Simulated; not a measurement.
# CsCdF$_{3}$: single-point calculation

CsCdF$_{3}$ (5 atoms in the cell), computed with DFT PBE, scalar-relativistic, plane waves, PAW, no spin polarisation.

The structure derives from a Materials Project entry. It belongs to a series of runs on one base structure; here: band edges sought over the zone.

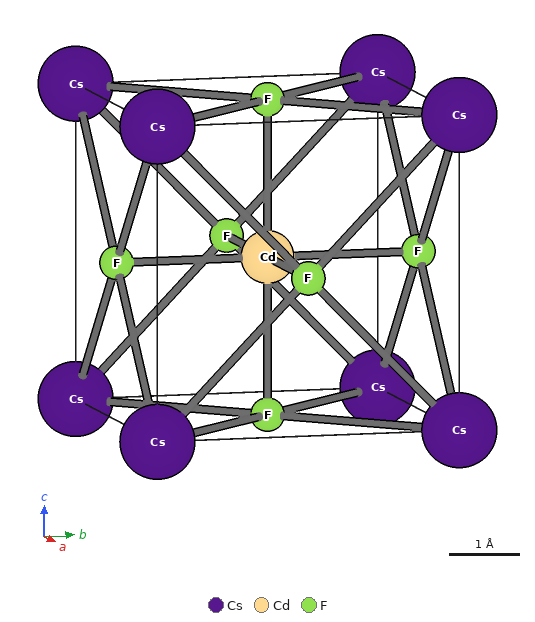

Fig. 1: The input geometry (ball-and-stick view of the cell of the calculation, seen slightly off an axis).

The input:
```yaml
crystal:
  lattice:
    - [4.5076281463, 0.0, 0.0]
    - [0.0, 4.5076281463, 0.0]
    - [0.0, 0.0, 4.5898708662]
  atoms:
    - { symbol: Cs, position: [0.0, 0.0, 0.0] }
    - { symbol: Cd, position: [0.5, 0.5, 0.5] }
    - { symbol: F, position: [0.0, 0.5, 0.5] }
    - { symbol: F, position: [0.5, 0.0, 0.5] }
    - { symbol: F, position: [0.5, 0.5, 0.0] }
basis:
  ecutwfc: 420
kpoints:
  mp_grid: { grid: [6, 6, 6] }
  band_path: { path: [VBM, CBM], npoints: 2 }
hamiltonian:
  xc: pbe
scf:
  occupations: { method: gaussian, width: 0.02 }
output:
  forces: true
  stress: true
  eigenvalues: true
checkpoint:
  read: start.run
  write: ck
  compress: false
  write_wavefunctions: false
  write_every: 100000
```

Hardware: 1 thread of Intel Xeon (Sapphire Rapids), 16 GiB of memory available, shared host.

Command:
```bash
dft run input.yaml --threads 1 --pin off --max-ram 2560MiB --backend cpu --events-out ev --progress --plain --runs-dir out
```

Output:
```
Engine: dft, x86_64-unknown-linux-gnu
Pseudopotentials: kind: paw
Pseudopotential: Cs, paw, valence charge 9, recommended cutoff 420 eV (normal), Cs.paw
Pseudopotential: Cd, paw, valence charge 20, recommended cutoff 420 eV (normal), Cd.paw
Pseudopotential: F, paw, valence charge 7, recommended cutoff 420 eV (normal), F.paw
Functional definition: PBE
  parameter kappa = 0.804
  parameter beta = 0.06672455060314922
  exchange = pbe_x(kappa = kappa, mu = beta*pi^2/3)
  correlation = pbe_c(beta = beta)
Crystal: 5 atoms, lattice volume = 93.260 Å³
Basis set: ecut = 420 eV, 1831 PW (Γ), exchange–correlation on 64×64×64 points (8 copies of the dense FFT grid, shifted against one another)
Bands: 30, of which v1, the nominal top of the filled ones, is band 25 counted from 1 (24 counted from 0)
Symmetry: 16 space group operations
Space group: P4/mmm (ITA 123), of the structure as read, at distance tolerance 4.5e-5 Å
k-points: 40 of 216
Non-local potential: Cs, projectors of the file, l = 0: 3, l = 1: 2, l = 2: 2, l = 3: 2
Non-local potential: Cd, projectors of the file, l = 0: 3, l = 1: 2, l = 2: 2, l = 3: 1
Non-local potential: F, projectors of the file, l = 0: 2, l = 1: 2, l = 2: 1
PAW form: soft (Blöchl's): semilocal exchange-correlation on the pseudo side does not see the compensation charge
PAW one-centre angular grid: Cs, 194 points (default); XC on 64 Gauss nodes
PAW one-centre angular grid: Cd, 590 points (default); XC on 64 Gauss nodes
PAW one-centre angular grid: F, 110 points (default); XC on 64 Gauss nodes
Initial density: read from a saved state, or passed on in memory by an earlier SCF of this step, an earlier step, the calling program or the single point that the run made first
Stability of the state it starts from, as read at its close in the unpolarized treatment: not read negative (Ritz values of 1 − χ₀K, real part plus size of imaginary part, from 0.94 to 1.9, by its mixing steps under the symmetry group of the SCF that read it)
Initial wavefunctions: pseudopotential atomic-orbital guess
Functional: x = pbe(κ = 0.804, μ = 0.2195149727645171), c = pbe(β = 0.06672455060314922)
iter 1 solved again at ethr=2.88e-7 eV; its pass at ethr=3.10e-3 eV (dr2=1.44e-4 eV) is discarded
SCF iter   1: F=—  HF=-16354.215745 eV  |F-HF|=—  |Δ(HF+E_count)|=         —  Δρ=7.62e-7  dr2=3.51e-10  ethr=2.88e-7  ⟨swp⟩=3.0  Hψ=8025  notcnv=0
eigensolver tolerance schedule: the retry pair's looser diagonalisation over-reported the residual by 411005.41 of it (diagonalisation noise at an unbounded share of the residual, at the tolerance the schedule requests for it); recorded, not acted on — ethr = c·dr2/N_el stays at c = 1.0e-1
preconditioner: auto → Resta (q_TF=auto, 2.459 Å⁻¹)  ε∞=3.9  [insulator: Δε(μ)=3.272 eV  Ē_g=14.745 eV  σ=0.020 eV  W_gap=1.00  n_scr=26 (ndim 8)  ℏωp=24.9 eV  f_vac=0.060  D(μ)=0.00/eV (n_scr^D=0)  ε∞_Penn≈3.9]
SCF iter   2: F=—  HF=-16354.215768 eV  |F-HF|=—  |Δ(HF+E_count)|=   2.23e-5  Δρ=4.95e-7  dr2=1.55e-10  ethr=1.00e-12  ⟨swp⟩=6.0  Hψ=5107  notcnv=0
SCF iter   3: F=-16354.215768 eV  HF=-16354.215768 eV  |F-HF|=2.55e-11  |Δ(HF+E_count)|=  3.46e-11  Δρ=2.84e-7  dr2=5.10e-11  ethr=1.00e-12  ⟨swp⟩=1.0  Hψ=2560  notcnv=0
SCF 1 converged in 3 iterations: F = -16354.215768 eV  dr2 = 5.10e-11
  greatest PAW one-centre occupation: 1.000 electrons in one spin orbital (limit 2), on the Cd atom at site 1 (counted from 0), in its partial waves of l = 1
NSCF: frozen V_eff on 40 k-points
NSCF: frozen V_eff on 40 k-points
NSCF: frozen V_eff on 40 k-points
NSCF: frozen V_eff on 30 k-points
NSCF: frozen V_eff on 5 k-points
NSCF: frozen V_eff on 13 k-points
NSCF: frozen V_eff on 13 k-points
NSCF: frozen V_eff on 13 k-points
NSCF: frozen V_eff on 13 k-points
NSCF: frozen V_eff on 3 k-points
SCF converged after 3 iterations
Free energy (F): -16354.215768 eV
Harris-Foulkes:  -16354.215768 eV  (|F-HF|=2.55e-11)
Internal energy: -16354.215768 eV  (E = F + TS)
E sigma→0 (E₀):  -16354.215768 eV
Fermi energy:    6.035209 eV
--- Per-component energies (eV) ---
  E_band       = -605.227274
  E_kinetic    = 1266.969402
  E_local      = -6313.631804  (includes V_loc(G=0)·N_el)
  E_nonlocal   = 287.242261
  E_hartree    = 2786.425586
  E_xc         = -590.624184
  E_vxc        = -655.001723  (∫ρ·V_xc dr)
  E_paw        = -9754.339512  (= ΣΔE_a)
  E_vpaw       = -763.662286  (= ΣTr[D̂ρ^β])
  E_aug_tail   = 0.006209  (compensation charges beyond the density's cutoff)
  E_ewald      = -4036.263726
  E_smearing   = -0.000000  (= −TS)
  E_closure    = 0.000000  (closes the sum)
  Σ components = -16354.215768   (vs F -16354.215768, Δ=0.00e0)
--- Forces (eV/Å), atoms counted from 1 ---
  atom   1  Cs    -0.00000000     0.00000000     0.00000000
  atom   2  Cd     0.00000000    -0.00000000     0.00000000
  atom   3  F      0.00000000     0.00000000     0.00000000
  atom   4  F      0.00000000    -0.00000000     0.00000000
  atom   5  F      0.00000000     0.00000000     0.00000000
  max |Σ_I F_I| component: 1.29e-28 eV/Å
--- Stress (GPa, compression-positive) ---
        1.078852       0.000000       0.000000
        0.000000       1.078852       0.000000
        0.000000       0.000000       0.001768
  P = ⅓ Tr σ = 0.7198 GPa (7.198 kbar)
--- Band table (eV; the first three rows and the last of 40) ---
  k-point 0: bands = ["-94.6097", "-55.7222", "-55.7133", "-55.7133", "-15.9786", "-15.7091", "-15.5964", "-13.5919", "-0.6774", "-0.6344", "-0.6344", "-0.6285", "-0.6285", "-0.6250", "-0.3077", "-0.2723", "1.8104", "1.8104", "1.9666", "3.0551", "3.1059", "3.1059", "3.3666", "3.4140", "3.4140", "7.6713", "11.9954", "12.0677", "14.1244", "14.6582"]
  k-point 1: bands = ["-94.6097", "-55.7222", "-55.7133", "-55.7133", "-15.9571", "-15.7087", "-15.5983", "-13.6007", "-0.7875", "-0.7875", "-0.7792", "-0.6244", "-0.5181", "-0.4487", "-0.4487", "-0.2721", "1.7866", "1.7866", "2.2206", "3.0240", "3.0968", "3.0968", "3.2050", "3.4062", "3.4062", "8.1198", "12.1672", "12.3373", "14.0852", "14.4826"]
  k-point 2: bands = ["-94.6097", "-55.7222", "-55.7133", "-55.7133", "-15.9102", "-15.7077", "-15.6056", "-13.6183", "-1.1806", "-0.8959", "-0.8959", "-0.6232", "-0.6025", "-0.2782", "-0.2782", "-0.2717", "1.7231", "1.7231", "2.5667", "2.9446", "2.9626", "3.0681", "3.0681", "3.4098", "3.4098", "9.1653", "12.3438", "12.5398", "14.2339", "14.2339"]
  k-point 39: bands = ["-94.6097", "-55.7223", "-55.7134", "-55.7134", "-15.7260", "-15.7260", "-15.5798", "-13.6121", "-1.6869", "-1.5860", "-1.4560", "-1.4554", "-1.4554", "-0.3077", "-0.3077", "-0.2902", "0.0441", "3.3803", "3.4058", "3.4058", "3.4448", "3.5154", "3.5154", "4.3298", "4.3990", "11.6236", "11.6485", "11.6485", "12.5254", "16.3711"]
```

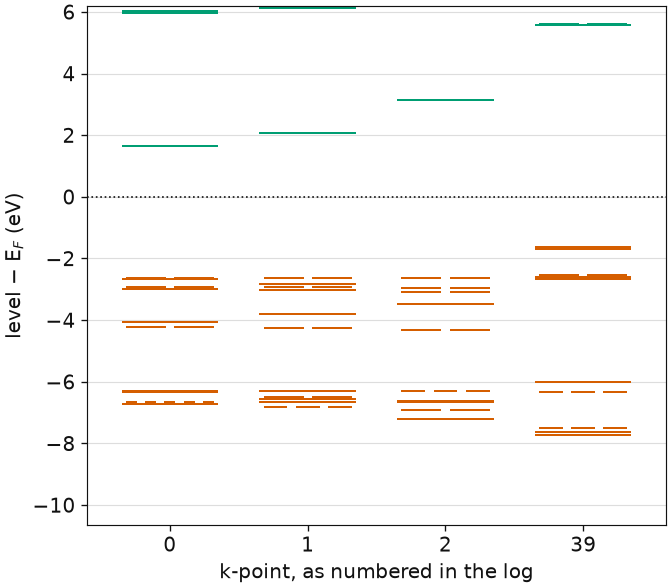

Fig. 2: Kohn–Sham levels near the Fermi level (dotted) at the few k-points that the log prints; levels within 0.02 eV of each other stand side by side. Among these points the highest filled and lowest empty levels are 3.27 eV apart, which is the gap on the mesh.

Key numbers:

```json
{"quantity": "outcome", "value": "converged"}
{"quantity": "space group (tolerance 0.01 Å)", "value": "P4/mmm (123)"}
{"quantity": "electrons treated", "value": "50"}
{"quantity": "free energy", "value": "−16354.2158 eV"}
{"quantity": "Fermi energy", "value": "6.035 eV"}
{"quantity": "gap on the k-point mesh", "value": "3.27 eV"}
{"quantity": "gap on the band path", "value": "3.27 eV"}
{"quantity": "pressure", "value": "0.72 GPa"}
{"quantity": "largest force (length of the vector)", "value": "under 0.001 eV/Å"}
{"quantity": "wall time", "value": "9.7 s"}
{"quantity": "peak memory", "value": "0.47 GiB"}
```
